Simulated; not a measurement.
## Geometry relaxation of Al4N5 (part 1 of 3)

System: Al4N5 (slab, 9 atoms in the cell).
Method: DFT PBE, scalar-relativistic, plane waves, PAW, PAW set soft_1, spin-polarised.

The structure derives from an entry of the Crystallography Open Database. The input holds or restrains some coordinates. Forces given for the steps count only the free coordinates. Figures and captions count atoms from 1; the log counts them from 0 in places.

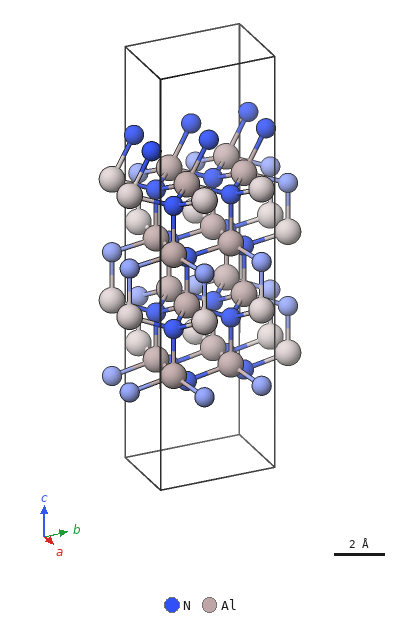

Figure 1. The structure as given in the input (ball-and-stick view of the 2 × 2 repeat of the cell, with the vacuum cut short, seen slightly off an axis; neighbours outside the cell are drawn fainter). An atom can appear more than once, as a periodic image. Near neighbours in the periodic cell (some may lie outside the picture): N has 3 Al at 1.90 Å; Al has 4 N at 1.87 to 2.00 Å; N has 4 Al at 1.87 to 2.00 Å; N has 1 Al at 1.99 Å.

Input file
```yaml
crystal:
  lattice:
    - [3.1297683446, 0.0, 0.0]
    - [-1.5648841723, 2.7104588944, 0.0]
    - [0.0, 0.0, 23.5622383296]
  atoms:
    - { symbol: "N", position: [0.3333333333, 0.6666666667, 0.1697631585] }
    - { symbol: Al, position: [0.6666666667, 0.3333333333, 0.1949871942] }
    - { symbol: "N", position: [0.6666666667, 0.3333333333, 0.2762323142] }
    - { symbol: Al, position: [0.3333333333, 0.6666666667, 0.3014563499] }
    - { symbol: "N", position: [0.3333333333, 0.6666666667, 0.3850947236] }
    - { symbol: Al, position: [0.6666666667, 0.3333333333, 0.4056970604] }
    - { symbol: "N", position: [0.6666666667, 0.3333333333, 0.4903953008] }
    - { symbol: Al, position: [0.3333333333, 0.6666666667, 0.5119309193] }
    - { symbol: "N", position: [0.5, 1.0, 0.5873232976], spin: 3.0 }
basis:
  ecutwfc: 420
kpoints:
  mp_grid: { grid: [9, 9, 1] }
hamiltonian:
  xc: pbe
  pseudopotentials: { kind: paw, paw: { folder: soft_1 } }
scf:
  occupations: { method: gaussian, width: 0.05 }
output:
  forces: true
  eigenvalues: true
  populations: true
  write_density: true
  write_potential: true
  elf: true
  volumetric_format: npy
magnetization:
  spin_polarized: true
relax:
  adjacent_minimum: "off"
  f_tol: 0.025
  max_steps: 16
  constraints: [{ sites: [0, 1, 2, 3, 4, 5, 6, 7] }, { sites: [8], fix: xy }]
efield:
  axis: 3
  dipole_correction: true
  ramp_width: 0.04
```

Run as:
```bash
dft run input.yaml --threads 1 --pin off --max-ram 3072MiB --backend cpu --events-out ev --progress --plain --runs-dir out
```

Log
```
Engine: dft, x86_64-unknown-linux-gnu
Pseudopotentials: kind: paw
Pseudopotential: N, paw, valence charge 5, recommended cutoff 420 eV (normal), [file]
Pseudopotential: Al, paw, valence charge 3, recommended cutoff 420 eV (normal), [file]
Functional definition: PBE
  parameter kappa = 0.804
  parameter beta = 0.06672455060314922
  exchange = pbe_x(kappa = kappa, mu = beta*pi^2/3)
  correlation = pbe_c(beta = beta)
Crystal: 9 atoms, lattice volume = 199.881 Å³
Basis set: ecut = 420 eV, 3859 PW (Γ), exchange–correlation on 48×48×320 points (8 copies of the dense FFT grid, shifted against one another)
Bands: 29, of which v1, the nominal top of the filled ones, is band 19 counted from 1 (18 counted from 0)
Symmetry: 2 space group operations
k-points: 25 of 81 (time reversal used)
Non-local potential: N, projectors of the file, l = 0: 2, l = 1: 2, l = 2: 1
Non-local potential: Al, projectors of the file, l = 0: 2, l = 1: 2, l = 2: 1
PAW form: soft (Blöchl's): semilocal exchange-correlation on the pseudo side does not see the compensation charge
PAW one-centre angular grid: N, 110 points (default); XC on 64 Gauss nodes
PAW one-centre angular grid: Al, 110 points (default); XC on 64 Gauss nodes
Initial density: superposition of atomic densities (neutral atoms: chi_scale 0, normalization atom)
Starting moments: Σ|m| = 3 μB on 1 of 9 sites
Initial wavefunctions: pseudopotential atomic-orbital guess
Functional: x = pbe(κ = 0.804, μ = 0.2195149727645171), c = pbe(β = 0.06672455060314922)
SCF iter   1: F=—  HF=-4084.298990 eV  |F-HF|=—  |Δ(HF+E_count)|=         —  Δρ=6.02e-2 (↑6.02e-2 ↓5.89e-2)  dr2=5.73e1  dr2_m=6.16e-2  M=3.000 μB ∫|m|=3.002 μB  β_m=0.30  ethr=3.10e-3  p=-0.000 e·Å  D=-1.61e-6 V/Å  ΔV_dip=0.00 eV  dr2_dipole=1.83e1  V_vac-E_F(+/−)=9.03/9.03 eV  ⟨swp⟩=9.2  Hψ=8950  notcnv=0  defer=7
efield: sawtooth ramp at fractional position 0.8585 (placed from the atoms, in the widest stretch of the axis that holds none; the zero of the levels goes with the place), width 0.0400; the density the first Hamiltonian is built on has a dipole p = -0.000 e·Å; the dipole correction subtracts the counter field D = -1.61e-6 V/Å, which shifts the + side's vacuum level by +0.00 eV against the − side's; the planar-averaged density in the ramp window peaks in size at 2.6e-6 e/Å³
preconditioner: auto → none  [insulator: Δε(μ)=0.738 eV  Ē_g=13.750 eV  σ=0.050 eV  W_gap=1.00  n_scr=14 (ndim 8)  ℏωp=16.0 eV  f_vac=0.445  D(μ)=0.00/eV (n_scr^D=0)  ε∞_Penn≈2.3]
SCF iter   2: F=—  HF=-4334.591229 eV  |F-HF|=—  |Δ(HF+E_count)|=    2.50e2  Δρ=1.87e-1 (↑1.46e-1 ↓1.87e-1)  dr2=7.88e3  dr2_m=3.99e0  M=0.579 μB ∫|m|=0.792 μB  β_m=0.30  ethr=3.10e-3  p=1.907 e·Å  D=1.73e0 V/Å  ΔV_dip=-40.67 eV  dr2_dipole=8.50e3  V_vac-E_F(+/−)=-8.51/32.16 eV  ⟨swp⟩=24.5  Hψ=24825  notcnv=0  defer=303  κ⁻¹=1.0e0(r=1)
preconditioner: auto → LDOS  [metal: Δε(μ)=0.015 eV  Ē_g=13.122 eV  σ=0.050 eV  W_gap=0.16  n_scr=14 (ndim 8)  ℏωp=15.1 eV  f_vac=0.452  D(μ)=3.99/eV (n_scr^D=14)]
spin=Collinear: LDOS preconditioning applied to the charge; magnetization (m = ρ↑ − ρ↓) channel mixes plain (no charge-response kernel on spin).
SCF iter   3: F=—  HF=-4076.491698 eV  |F-HF|=—  |Δ(HF+E_count)|=    2.58e2  Δρ=4.65e-2 (↑3.79e-2 ↓4.65e-2)  dr2=8.13e1  dr2_m=2.09e-1  M=1.221 μB ∫|m|=1.336 μB  β_m=0.30  ethr=3.10e-3  p=0.119 e·Å  D=1.08e-1 V/Å  ΔV_dip=-2.54 eV  dr2_dipole=5.81e1  V_vac-E_F(+/−)=7.39/9.94 eV  ⟨swp⟩=12.0  Hψ=12344  notcnv=0  defer=245  κ⁻¹=8.8e-4(r=2)
SCF iter   4: F=—  HF=-4075.259782 eV  |F-HF|=—  |Δ(HF+E_count)|=    1.23e0  Δρ=2.64e-2 (↑2.64e-2 ↓2.62e-2)  dr2=2.83e1  dr2_m=6.08e-2  M=1.841 μB ∫|m|=1.847 μB  β_m=1.00  ethr=3.10e-3  p=0.094 e·Å  D=8.50e-2 V/Å  ΔV_dip=-2.00 eV  dr2_dipole=1.60e1  V_vac-E_F(+/−)=7.09/9.07 eV  ⟨swp⟩=7.3  Hψ=4311  notcnv=0  defer=195  κ⁻¹=1.5e-4(r=3)
SCF iter   5: F=—  HF=-4073.944519 eV  |F-HF|=—  |Δ(HF+E_count)|=    1.32e0  Δρ=1.55e-2 (↑1.14e-2 ↓1.55e-2)  dr2=1.41e1  dr2_m=3.79e-2  M=2.079 μB ∫|m|=2.103 μB  β_m=1.00  ethr=3.10e-3  p=-0.021 e·Å  D=-1.92e-2 V/Å  ΔV_dip=0.45 eV  dr2_dipole=1.01e1  V_vac-E_F(+/−)=8.68/8.23 eV  ⟨swp⟩=4.8  Hψ=3479  notcnv=0  defer=213  κ⁻¹=1.7e-5(r=4)
SCF iter   6: F=—  HF=-4073.985134 eV  |F-HF|=—  |Δ(HF+E_count)|=   4.06e-2  Δρ=1.61e-2 (↑1.61e-2 ↓1.47e-2)  dr2=9.13e0  dr2_m=7.99e-2  M=1.972 μB ∫|m|=2.062 μB  β_m=1.00  ethr=3.10e-3  p=-0.084 e·Å  D=-7.65e-2 V/Å  ΔV_dip=1.80 eV  dr2_dipole=5.68e0  V_vac-E_F(+/−)=9.69/7.91 eV  ⟨swp⟩=4.0  Hψ=2076  notcnv=0  defer=219  κ⁻¹=7.0e-6(r=5)
SCF iter   7: F=—  HF=-4073.863966 eV  |F-HF|=—  |Δ(HF+E_count)|=   1.21e-1  Δρ=1.28e-2 (↑1.28e-2 ↓5.41e-3)  dr2=2.57e0  dr2_m=5.81e-2  M=2.020 μB ∫|m|=2.358 μB  β_m=1.00  ethr=3.10e-3  p=-0.085 e·Å  D=-7.74e-2 V/Å  ΔV_dip=1.82 eV  dr2_dipole=1.45e0  V_vac-E_F(+/−)=9.65/7.85 eV  ⟨swp⟩=2.9  Hψ=2108  notcnv=0  defer=203  κ⁻¹=8.6e-7(r=6)
SCF iter   8: F=—  HF=-4073.878456 eV  |F-HF|=—  |Δ(HF+E_count)|=   1.45e-2  Δρ=1.21e-2 (↑1.21e-2 ↓6.71e-3)  dr2=6.62e-1  dr2_m=1.38e-1  M=1.659 μB ∫|m|=2.902 μB  β_m=1.00  ethr=3.10e-3  p=-0.063 e·Å  D=-5.67e-2 V/Å  ΔV_dip=1.34 eV  dr2_dipole=3.19e-1  V_vac-E_F(+/−)=9.12/7.80 eV  ⟨swp⟩=2.1  Hψ=1628  notcnv=0  defer=186  κ⁻¹=2.4e-7(r=7)
SCF iter   9: F=—  HF=-4073.972497 eV  |F-HF|=—  |Δ(HF+E_count)|=   9.40e-2  Δρ=6.56e-3 (↑6.56e-3 ↓2.26e-3)  dr2=6.15e-1  dr2_m=2.65e-2  M=1.531 μB ∫|m|=3.019 μB  β_m=1.00  ethr=1.79e-3  p=0.005 e·Å  D=4.93e-3 V/Å  ΔV_dip=-0.12 eV  dr2_dipole=4.86e-1  V_vac-E_F(+/−)=7.41/7.53 eV  ⟨swp⟩=3.1  Hψ=2512  notcnv=0  defer=194  κ⁻¹=1.3e-7(r=8)
SCF iter  10: F=—  HF=-4073.996157 eV  |F-HF|=—  |Δ(HF+E_count)|=   2.37e-2  Δρ=4.51e-3 (↑4.51e-3 ↓2.90e-3)  dr2=1.10e0  dr2_m=3.59e-3  M=1.448 μB ∫|m|=3.034 μB  β_m=1.20  ethr=1.66e-3  p=0.008 e·Å  D=7.62e-3 V/Å  ΔV_dip=-0.18 eV  dr2_dipole=8.91e-1  V_vac-E_F(+/−)=7.16/7.34 eV  ⟨swp⟩=1.6  Hψ=1649  notcnv=0  defer=186
Mixer restart at iter 10: flushing history
spin-set hold released at iteration 10 (site moments contracting): the magnetisation degrees of freedom join the quasi-Newton model from the next iteration; the mixer history was flushed
SCF iter  11: F=—  HF=-4073.991603 eV  |F-HF|=—  |Δ(HF+E_count)|=   4.55e-3  Δρ=3.28e-3 (↑3.24e-3 ↓3.28e-3)  dr2=9.61e-1  dr2_m=4.15e-5  M=1.460 μB ∫|m|=3.043 μB  β_m=0.59  ethr=1.66e-3  p=-0.003 e·Å  D=-2.53e-3 V/Å  ΔV_dip=0.06 eV  dr2_dipole=7.77e-1  V_vac-E_F(+/−)=7.21/7.15 eV  ⟨swp⟩=1.8  Hψ=1542  notcnv=0  defer=183
density mixer auto → msr1: a metal under ldos (density of states about μ 0.63 of a free-electron gas's, 14 screened modes)
SCF iter  12: F=—  HF=-4073.923952 eV  |F-HF|=—  |Δ(HF+E_count)|=   6.77e-2  Δρ=8.48e-3 (↑8.48e-3 ↓6.32e-3)  dr2=3.97e-1  dr2_m=9.35e-2  M=1.831 μB ∫|m|=3.039 μB  β_m=0.80  ethr=1.66e-3  p=-0.065 e·Å  D=-5.88e-2 V/Å  ΔV_dip=1.39 eV  dr2_dipole=3.01e-1  V_vac-E_F(+/−)=7.74/6.35 eV  ⟨swp⟩=5.7  Hψ=2506  notcnv=0  defer=222
SCF iter  13: F=—  HF=-4073.984453 eV  |F-HF|=—  |Δ(HF+E_count)|=   6.05e-2  Δρ=3.41e-3 (↑3.41e-3 ↓2.65e-3)  dr2=1.05e-1  dr2_m=1.38e-2  M=1.799 μB ∫|m|=3.056 μB  β_m=0.90  ethr=1.07e-3  p=-0.044 e·Å  D=-3.97e-2 V/Å  ΔV_dip=0.94 eV  dr2_dipole=8.03e-2  V_vac-E_F(+/−)=7.63/6.69 eV  ⟨swp⟩=3.8  Hψ=2289  notcnv=0  defer=196
SCF iter  14: F=—  HF=-4073.991828 eV  |F-HF|=—  |Δ(HF+E_count)|=   7.37e-3  Δρ=1.10e-3 (↑1.10e-3 ↓8.57e-4)  dr2=2.03e-2  dr2_m=1.02e-3  M=1.756 μB ∫|m|=3.048 μB  β_m=0.83  ethr=2.85e-4  p=-0.030 e·Å  D=-2.76e-2 V/Å  ΔV_dip=0.65 eV  dr2_dipole=1.35e-2  V_vac-E_F(+/−)=7.49/6.84 eV  ⟨swp⟩=3.9  Hψ=2029  notcnv=0  defer=225
SCF iter  15: F=—  HF=-4073.992136 eV  |F-HF|=—  |Δ(HF+E_count)|=   3.08e-4  Δρ=2.62e-4 (↑2.62e-4 ↓2.43e-4)  dr2=2.48e-4  dr2_m=8.43e-5  M=1.718 μB ∫|m|=3.045 μB  β_m=0.90  ethr=5.50e-5  p=-0.028 e·Å  D=-2.51e-2 V/Å  ΔV_dip=0.59 eV  dr2_dipole=1.40e-4  V_vac-E_F(+/−)=7.45/6.86 eV  ⟨swp⟩=2.6  Hψ=1898  notcnv=0  defer=206
SCF iter  16: F=—  HF=-4073.992273 eV  |F-HF|=—  |Δ(HF+E_count)|=   1.37e-4  Δρ=1.26e-4 (↑1.12e-4 ↓1.26e-4)  dr2=5.67e-5  dr2_m=1.39e-5  M=1.722 μB ∫|m|=3.044 μB  β_m=0.90  ethr=6.71e-7  p=-0.028 e·Å  D=-2.54e-2 V/Å  ΔV_dip=0.60 eV  dr2_dipole=4.66e-6  V_vac-E_F(+/−)=7.45/6.85 eV  ⟨swp⟩=3.0  Hψ=2712  notcnv=0  defer=198
SCF iter  17: F=—  HF=-4073.992311 eV  |F-HF|=—  |Δ(HF+E_count)|=   3.73e-5  Δρ=1.22e-4 (↑1.05e-4 ↓1.22e-4)  dr2=3.13e-4  dr2_m=6.15e-6  M=1.727 μB ∫|m|=3.044 μB  β_m=0.70  ethr=1.53e-7  p=-0.028 e·Å  D=-2.58e-2 V/Å  ΔV_dip=0.61 eV  dr2_dipole=1.80e-4  V_vac-E_F(+/−)=7.45/6.84 eV  ⟨swp⟩=2.8  Hψ=2595  notcnv=0  defer=194  recentre
SCF iter  18: F=—  HF=-4073.992294 eV  |F-HF|=—  |Δ(HF+E_count)|=   1.71e-5  Δρ=2.87e-5 (↑2.23e-5 ↓2.87e-5)  dr2=1.57e-5  dr2_m=2.91e-7  M=1.723 μB ∫|m|=3.044 μB  β_m=0.77  ethr=1.53e-7  p=-0.028 e·Å  D=-2.57e-2 V/Å  ΔV_dip=0.61 eV  dr2_dipole=7.13e-6  V_vac-E_F(+/−)=7.45/6.84 eV  ⟨swp⟩=2.2  Hψ=2147  notcnv=0  defer=194
SCF iter  19: F=-4073.992291 eV  HF=-4073.992294 eV  |F-HF|=3.42e-6  |Δ(HF+E_count)|=   4.24e-7  Δρ=8.42e-6 (↑8.42e-6 ↓8.36e-6)  dr2=2.34e-6  dr2_m=3.27e-8  M=1.722 μB ∫|m|=3.044 μB  ethr=4.22e-8  p=-0.028 e·Å  D=-2.57e-2 V/Å  ΔV_dip=0.61 eV  dr2_dipole=1.71e-6  V_vac-E_F(+/−)=7.45/6.84 eV  ⟨swp⟩=36.0  Hψ=22572  notcnv=0
SCF 1 converged in 19 iterations: F = -4073.992291 eV  dr2 = 2.34e-6
  greatest PAW one-centre occupation: 0.856 electrons in one spin orbital (limit 2), on the N atom at site 8 (counted from 0), in its partial waves of l = 0
relax step   1: F+E_penalty+E_count = -4073.99229065 eV  Δ(F+E_penalty+E_count) = +0.000e0 eV  max|allowed force component| = 7.589e-2 eV/Å  Δτ_max = 0.0000 Å  (19 SCF iters, dr2 threshold 1.56e-5 eV, accepted)
Initial density: handed on by an earlier stage of this run
Starting moments: Σ|m| = 3 μB on 1 of 9 sites; this step starts from the density that it was given
Initial wavefunctions: those handed on with the density
iter 1 solved again at ethr=3.83e-6 eV; its pass at ethr=3.10e-3 eV (dr2=1.42e-3 eV) is discarded
SCF iter   1: F=—  HF=-4073.992561 eV  |F-HF|=—  |Δ(HF+E_count)|=         —  Δρ=2.66e-4 (↑1.91e-4 ↓2.66e-4)  dr2=1.41e-3  dr2_m=6.27e-5  M=1.733 μB ∫|m|=3.044 μB  β_m=1.20  ethr=3.83e-6  p=-0.028 e·Å  D=-2.57e-2 V/Å  ΔV_dip=0.61 eV  dr2_dipole=9.98e-4  V_vac-E_F(+/−)=7.44/6.84 eV  ⟨swp⟩=1.0  Hψ=4100  notcnv=0  defer=50
efield: sawtooth ramp at fractional position 0.8585 (handed on by an earlier solve), width 0.0400; the density the first Hamiltonian is built on has a dipole p = -0.028 e·Å; the dipole correction subtracts the counter field D = -2.57e-2 V/Å, which shifts the + side's vacuum level by +0.61 eV against the − side's; the planar-averaged density in the ramp window peaks in size at 3.3e-6 e/Å³
preconditioner: auto → LDOS  [metal: Δε(μ)=0.053 eV  Ē_g=12.248 eV  σ=0.050 eV  W_gap=0.45  n_scr=14 (ndim 8)  ℏωp=16.0 eV  f_vac=0.460  D(μ)=3.17/eV (n_scr^D=12)]
spin=Collinear: LDOS preconditioning applied to the charge; magnetization (m = ρ↑ − ρ↓) channel mixes plain (no charge-response kernel on spin).
SCF iter   2: F=—  HF=-4073.992637 eV  |F-HF|=—  |Δ(HF+E_count)|=   7.69e-5  Δρ=2.27e-4 (↑2.27e-4 ↓2.22e-4)  dr2=4.11e-3  dr2_m=1.19e-5  M=1.741 μB ∫|m|=3.044 μB  β_m=0.42  ethr=3.81e-6  p=-0.028 e·Å  D=-2.57e-2 V/Å  ΔV_dip=0.60 eV  dr2_dipole=3.06e-3  V_vac-E_F(+/−)=7.44/6.84 eV  ⟨swp⟩=1.0  Hψ=1194  notcnv=0  defer=50  recentre
density mixer auto → msr1: a metal under ldos (density of states about μ 0.72 of a free-electron gas's, 14 screened modes)
SCF iter   3: F=—  HF=-4073.992569 eV  |F-HF|=—  |Δ(HF+E_count)|=   6.80e-5  Δρ=2.03e-4 (↑1.59e-4 ↓2.03e-4)  dr2=1.04e-3  dr2_m=3.81e-5  M=1.732 μB ∫|m|=3.044 μB  β_m=0.71  ethr=3.81e-6  p=-0.028 e·Å  D=-2.57e-2 V/Å  ΔV_dip=0.61 eV  dr2_dipole=7.56e-4  V_vac-E_F(+/−)=7.44/6.84 eV  ⟨swp⟩=1.0  Hψ=1194  notcnv=0  defer=50
SCF iter   4: F=—  HF=-4073.992577 eV  |F-HF|=—  |Δ(HF+E_count)|=   7.36e-6  Δρ=3.81e-5 (↑3.25e-5 ↓3.81e-5)  dr2=1.13e-5  dr2_m=1.44e-6  M=1.724 μB ∫|m|=3.044 μB  β_m=0.74  ethr=2.82e-6  p=-0.028 e·Å  D=-2.55e-2 V/Å  ΔV_dip=0.60 eV  dr2_dipole=7.64e-6  V_vac-E_F(+/−)=7.44/6.84 eV  ⟨swp⟩=1.0  Hψ=1194  notcnv=0  defer=50
SCF iter   5: F=—  HF=-4073.992539 eV  |F-HF|=—  |Δ(HF+E_count)|=   3.76e-5  Δρ=2.92e-5 (↑2.63e-5 ↓2.92e-5)  dr2=1.95e-5  dr2_m=9.75e-7  M=1.722 μB ∫|m|=3.044 μB  β_m=0.74  ethr=3.05e-8  p=-0.028 e·Å  D=-2.54e-2 V/Å  ΔV_dip=0.60 eV  dr2_dipole=1.38e-5  V_vac-E_F(+/−)=7.44/6.84 eV  ⟨swp⟩=2.1  Hψ=1993  notcnv=0  defer=50
SCF iter   6: F=—  HF=-4073.992540 eV  |F-HF|=—  |Δ(HF+E_count)|=   1.20e-6  Δρ=1.35e-5 (↑1.13e-5 ↓1.35e-5)  dr2=7.01e-6  dr2_m=1.61e-7  M=1.723 μB ∫|m|=3.044 μB  β_m=0.84  ethr=3.05e-8  p=-0.028 e·Å  D=-2.55e-2 V/Å  ΔV_dip=0.60 eV  dr2_dipole=5.10e-6  V_vac-E_F(+/−)=7.44/6.84 eV  ⟨swp⟩=1.0  Hψ=1194  notcnv=0  defer=50
SCF iter   7: F=—  HF=-4073.992540 eV  |F-HF|=—  |Δ(HF+E_count)|=   2.88e-8  Δρ=4.23e-6 (↑2.49e-6 ↓4.23e-6)  dr2=4.26e-7  dr2_m=8.53e-9  M=1.723 μB ∫|m|=3.044 μB  β_m=0.92  ethr=1.89e-8  p=-0.028 e·Å  D=-2.55e-2 V/Å  ΔV_dip=0.60 eV  dr2_dipole=2.43e-7  V_vac-E_F(+/−)=7.44/6.84 eV  ⟨swp⟩=1.0  Hψ=1194  notcnv=0  defer=50
SCF iter   8: F=-4073.992540 eV  HF=-4073.992540 eV  |F-HF|=1.98e-8  |Δ(HF+E_count)|=   5.13e-8  Δρ=1.46e-6 (↑1.46e-6 ↓1.43e-6)  dr2=4.37e-8  dr2_m=5.11e-10  M=1.723 μB ∫|m|=3.044 μB  ethr=2.70e-10  p=-0.028 e·Å  D=-2.56e-2 V/Å  ΔV_dip=0.60 eV  dr2_dipole=1.93e-8  V_vac-E_F(+/−)=7.44/6.84 eV  ⟨swp⟩=14.6  Hψ=11376  notcnv=0
SCF 2 converged in 8 iterations: F = -4073.992540 eV  dr2 = 4.37e-8
relax step   2: F+E_penalty+E_count = -4073.99254042 eV  Δ(F+E_penalty+E_count) = -2.498e-4 eV  max|allowed force component| = 4.152e-2 eV/Å  Δτ_max = 0.0042 Å  (8 SCF iters, accepted)
```

The PBE relaxation behind this (9 atoms in its input) needed 47 s of wall time on one thread of AMD EPYC 9R45 (Zen 5), with a peak memory of 0.61 GiB. The host was shared with other jobs. The program was a development build.
